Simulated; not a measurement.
# Formation energy of Te_C in SiC

Te on a C site (Te_C) in SiC (P6₃mc), in a supercell of 108 atoms. The total energies were computed with r²SCAN. Formation energies are given with chemical potentials of the pure elements. For C that is the C-rich limit. Other conditions shift all charge states alike, by an amount that depends on the compounds of Te too. Each straight piece belongs to one charge state, whose charge is the slope; dots mark the transition levels.

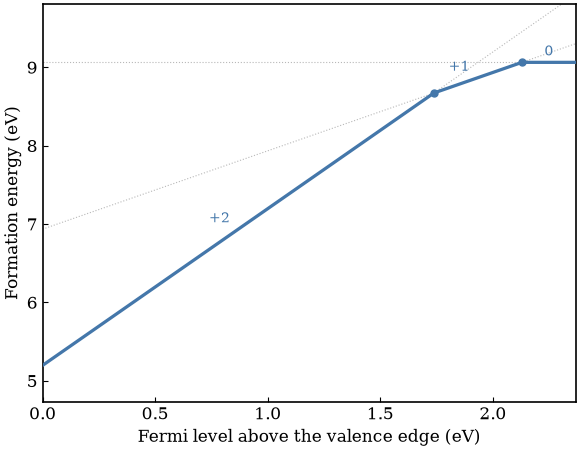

**Which charge state is the lowest with the Fermi level 0.9 eV above the valence edge, and what does the defect cost there?** +2, at 7.00 eV.

**Where is the level ε(+1/0)?** 2.13 eV above the valence edge, which is 0.24 eV below the conduction edge.

**Does it act as a donor or an acceptor when the Fermi level is in the middle of the gap?** As a donor: it is positively charged.

Charge states from +2 to −1 were run. In charge state −1 carriers would sit in a band of the host, so it is left out. Charged states carry corrections for the periodic images and the potential's zero, of up to 1.21 eV. The gap is 2.37 eV in r²SCAN, as a rule still less than the measured one. The chemical potential of Te is that of the pure element; where a compound with the host's elements holds it more firmly, the true limit is lower, which raises all these energies alike and leaves the levels alone.

Wall times in the study that this comes from, which may hold more runs than are used here, all on 4 threads of Arm Neoverse V1, shared host:

| run | level | formula | atoms | charge | k-mesh | cutoff | runs | wall time |
| --- | --- | --- | --- | --- | --- | --- | --- | --- |
| relaxation of atoms | r2SCAN, spin-polarised | Si54TeC53 | 108 | -1 | 1×1×1 | 500 eV | 1 | 14 min |
| relaxation of atoms | r2SCAN | Si54TeC53 | 108 | 0 | 1×1×1 | 500 eV | 1 | 6.3 min |
| relaxation of atoms | r2SCAN, spin-polarised | Si54TeC53 | 108 | +1 | 1×1×1 | 500 eV | 1 | 18 min |
| relaxation of atoms | r2SCAN | Si54TeC53 | 108 | +2 | 1×1×1 | 500 eV | 1 | 3.7 min |
| relaxation of atoms | r2SCAN, spin-polarised | Si54TeC53 | 108 | 0 | 1×1×1 | 500 eV | 1 | 13 min |
| relaxation of atoms and bands | r2SCAN | SiC | 12 | 0 | 3×3×1 | 500 eV | 1 | 65 s |
| SCF and fields at the nuclei, from a saved state | r2SCAN, spin-polarised | Si54TeC53 | 108 | -1 | 2×2×2 | 500 eV | 1 | 12 min |
| SCF, from a saved state | r2SCAN | Si54TeC53 | 108 | 0 | 2×2×2 | 500 eV | 4 | 2.8 to 4 min each |
| SCF and fields at the nuclei, from a saved state | r2SCAN, spin-polarised | Si54TeC53 | 108 | +1 | 2×2×2 | 500 eV | 1 | 9.3 min |
| SCF, from a saved state | r2SCAN | Si54TeC53 | 108 | +2 | 2×2×2 | 500 eV | 1 | 3.5 min |
| SCF and fields at the nuclei, from a saved state | r2SCAN, spin-polarised | Si54TeC53 | 108 | 0 | 2×2×2 | 500 eV | 1 | 9.2 min |
| SCF and bands | r2SCAN | SiC | 12 | 0 | 6×6×2 | 500 eV | 1 | 66 s |
| place-levels (post-processing) | r2SCAN | Si54TeC53 | 108 | 0 | – | – | 1 | 0.74 s |

Each time is that of one step. Some steps read the files of earlier runs, which need not all be listed here.
